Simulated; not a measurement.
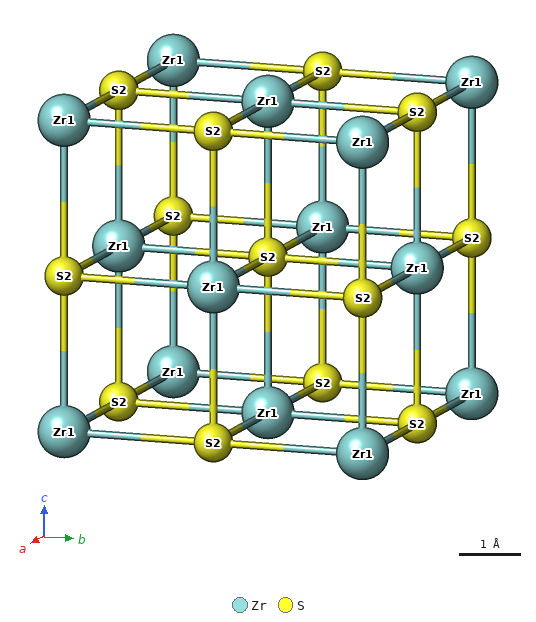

Fig. 1: The input geometry (ball-and-stick view of the cell 4 times as large as that of the calculation, set on its symmetry axes, seen slightly off an axis; atoms are numbered from 1 in the order of the input). An atom can appear more than once, as a periodic image.

# Single-point calculation, with input and output: ZrS

- system: ZrS (2 atoms in the cell)
- method: DFT PBE+D3(BJ), scalar-relativistic, plane waves, PAW, no spin polarisation

The structure derives from an entry of the Crystallography Open Database. Figures and captions count atoms from 1; the log counts them from 0 in places.

## Input
```yaml
crystal:
  lattice:
    - [0.0, 2.625, 2.625]
    - [2.625, 0.0, 2.625]
    - [2.625, 2.625, 0.0]
  atoms:
    - { symbol: Zr, position: [0.0, 0.0, 0.0] }
    - { symbol: S, position: [0.5, 0.5, 0.5] }
basis:
  ecutwfc: 420
kpoints:
  mp_grid: { grid: [6, 6, 6] }
hamiltonian:
  xc: pbe
  dispersion: d3bj
scf:
  occupations: { method: gaussian, width: 0.1 }
output:
  forces: true
  stress: true
  eigenvalues: true
```

Run as:
```bash
dft run input.yaml --threads 4 --pin off --max-ram 10240MiB --backend cpu --events-out ev --progress --plain --runs-dir out
```

## Output
```
Engine: dft, x86_64-unknown-linux-gnu
Pseudopotentials: kind: paw
Pseudopotential: Zr, paw, valence charge 12, recommended cutoff 420 eV (normal), Zr.paw
Pseudopotential: S, paw, valence charge 6, recommended cutoff 420 eV (normal), S.paw
Functional definition: PBE
  parameter kappa = 0.804
  parameter beta = 0.06672455060314922
  exchange = pbe_x(kappa = kappa, mu = beta*pi^2/3)
  correlation = pbe_c(beta = beta)
Crystal: 2 atoms, lattice volume = 36.176 Å³
Basis set: ecut = 420 eV, 725 PW (Γ), exchange–correlation on 50×50×50 points (8 copies of the dense FFT grid, shifted against one another)
Bands: 13, of which v1, the nominal top of the filled ones, is band 9 counted from 1 (8 counted from 0)
Symmetry: 48 space group operations
Space group: Fm-3m (ITA 225), of the structure as read, at distance tolerance 3.3e-5 Å
k-points: 16 of 216
Non-local potential: Zr, projectors of the file, l = 0: 3, l = 1: 2, l = 2: 2, l = 3: 2
Non-local potential: S, projectors of the file, l = 0: 2, l = 1: 2, l = 2: 2
PAW form: soft (Blöchl's): semilocal exchange-correlation on the pseudo side does not see the compensation charge
PAW one-centre angular grid: Zr, 590 points (default); XC on 64 Gauss nodes
PAW one-centre angular grid: S, 110 points (default); XC on 64 Gauss nodes
Initial density: superposition of atomic densities (neutral atoms: chi_scale 0, normalization atom), corrected by the library's trained network
Initial wavefunctions: pseudopotential atomic-orbital guess
Functional: x = pbe(κ = 0.804, μ = 0.2195149727645171), c = pbe(β = 0.06672455060314922)
SCF iter   1: F=—  HF=-5089.642959 eV  |F-HF|=—  |Δ(HF+E_count)|=         —  Δρ=2.67e-3  dr2=2.10e-3  ethr=1.77e-3  ⟨swp⟩=5.4  Hψ=2604  notcnv=0
automatic band count: the SCF goes on with 17 bands, as 13 were too few: the levels above may hold too much charge
preconditioner: auto → Kerker (q_TF=auto, 2.429 Å⁻¹)  [metal: Δε(μ)=0.046 eV  Ē_g=11.492 eV  σ=0.100 eV  W_gap=0.25  n_scr=14 (ndim 8)  ℏωp=19.5 eV  f_vac=0.000  D(μ)=2.61/eV (n_scr^D=26)]
SCF iter   2: F=—  HF=-5089.640448 eV  |F-HF|=—  |Δ(HF+E_count)|=   2.51e-3  Δρ=1.51e-3  dr2=8.12e-4  ethr=1.17e-5  ⟨swp⟩=1.6  Hψ=429  notcnv=0
SCF iter   3: F=—  HF=-5089.640407 eV  |F-HF|=—  |Δ(HF+E_count)|=   4.09e-5  Δρ=4.14e-4  dr2=4.31e-5  ethr=4.51e-6  ⟨swp⟩=2.9  Hψ=387  notcnv=0
SCF iter   4: F=—  HF=-5089.640445 eV  |F-HF|=—  |Δ(HF+E_count)|=   3.74e-5  Δρ=1.46e-4  dr2=5.61e-6  ethr=2.39e-7  ⟨swp⟩=1.0  Hψ=238  notcnv=0
SCF iter   5: F=—  HF=-5089.640446 eV  |F-HF|=—  |Δ(HF+E_count)|=   9.15e-7  Δρ=2.60e-5  dr2=1.66e-7  ethr=3.12e-8  ⟨swp⟩=2.0  Hψ=386  notcnv=0
SCF iter   6: F=-5089.640446 eV  HF=-5089.640446 eV  |F-HF|=9.03e-10  |Δ(HF+E_count)|=   1.20e-7  Δρ=4.35e-6  dr2=5.17e-9  ethr=5.56e-10  ⟨swp⟩=6.9  Hψ=1106  notcnv=0
SCF 1 converged in 6 iterations: F = -5089.640446 eV  dr2 = 5.17e-9
  greatest PAW one-centre occupation: 0.996 electrons in one spin orbital (limit 2), on the Zr atom at site 0 (counted from 0), in its partial waves of l = 0
```

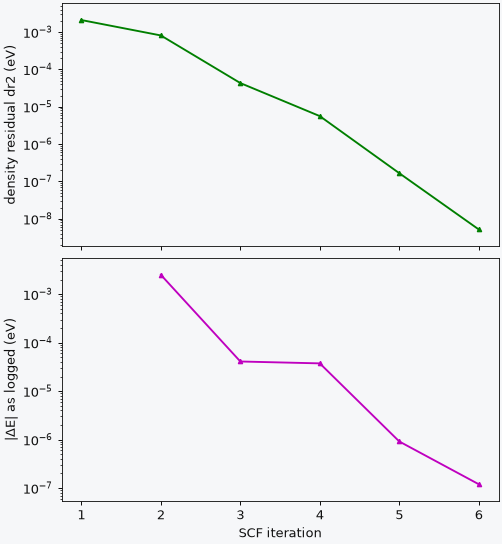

Fig. 2: Convergence of the self-consistent field: density residual dr2 and size of the energy change against the SCF iteration. The residual falls at every step.

```
SCF converged after 6 iterations
Free energy (F): -5089.640446 eV
Harris-Foulkes:  -5089.640446 eV  (|F-HF|=9.03e-10)
Internal energy: -5089.627201 eV  (E = F + TS)
E sigma→0 (E₀):  -5089.633824 eV
Entropy (-TS):   -0.013244 eV (-6.622 meV/atom)
Fermi energy:    14.704672 eV
--- Per-component energies (eV) ---
  E_band       = -72.700656
  E_kinetic    = 444.349195
  E_local      = -698.746070  (includes V_loc(G=0)·N_el)
  E_nonlocal   = 107.710756
  E_hartree    = 220.290596
  E_xc         = -260.872448
  E_vxc        = -281.356970  (∫ρ·V_xc dr)
  E_paw        = -3554.383156  (= ΣΔE_a)
  E_vpaw       = -85.237293  (= ΣTr[D̂ρ^β])
  E_aug_tail   = 0.000026  (compensation charges beyond the density's cutoff)
  E_ewald      = -1346.979466
  E_disp       = -0.996636  (pairwise vdW)
  E_smearing   = -0.013244  (= −TS)
  E_closure    = 0.000000  (closes the sum)
  Σ components = -5089.640446   (vs F -5089.640446, Δ=0.00e0)
--- Forces (eV/Å), atoms counted from 1 ---
  atom   1  Zr    -0.00000000     0.00000000     0.00000000
  atom   2  S      0.00000000    -0.00000000     0.00000000
  max |Σ_I F_I| component: 2.17e-30 eV/Å
--- Stress (GPa, compression-positive) ---
       -5.900895      -0.000000      -0.000000
       -0.000000      -5.900895      -0.000000
        0.000000       0.000000      -5.900895
  P = ⅓ Tr σ = -5.9009 GPa (-59.009 kbar)
--- Band table (eV; the first three rows and the last of 16) ---
  k-point 0: bands = ["-35.4203", "-13.3851", "-13.3851", "-13.3851", "-1.2465", "11.0657", "11.0657", "11.0657", "13.2567", "13.2567", "13.2567", "13.9250", "13.9250", "16.4692", "21.8062", "26.6891", "26.6891"]
  k-point 1: bands = ["-35.4139", "-13.4735", "-13.3927", "-13.3927", "-0.9128", "9.5022", "10.0877", "10.0877", "13.7609", "13.7876", "13.7876", "15.4379", "15.4379", "17.8303", "22.6586", "25.2828", "25.3826"]
  k-point 2: bands = ["-35.4010", "-13.6440", "-13.4077", "-13.4077", "-0.1586", "7.4787", "9.0224", "9.0224", "14.6729", "15.0543", "15.0543", "18.0957", "18.0957", "18.6156", "22.4974", "22.4974", "22.9191"]
  k-point 15: bands = ["-35.3864", "-13.6124", "-13.5320", "-13.5036", "-0.1828", "8.4709", "8.8336", "9.0741", "13.2046", "15.9182", "16.0984", "16.9480", "17.1381", "20.0922", "22.2795", "23.6651", "25.1379"]
```

## Results in brief

- outcome: converged
- space group (tolerance 0.01 Å): Fm-3m (225)
- electrons treated: 18
- free energy: −5089.6404 eV
- Fermi energy: 14.705 eV
- gap on the k-point mesh: none (metallic)
- pressure: −5.90 GPa
- largest force (length of the vector): under 0.001 eV/Å
- hardware: 4 threads of AMD EPYC (Zen 5), 32 GiB of memory available, shared host
- peak memory: 0.36 GiB

## Notes

The cell is under a tension of 5.9 GPa at this level, so it is not at its equilibrium volume.
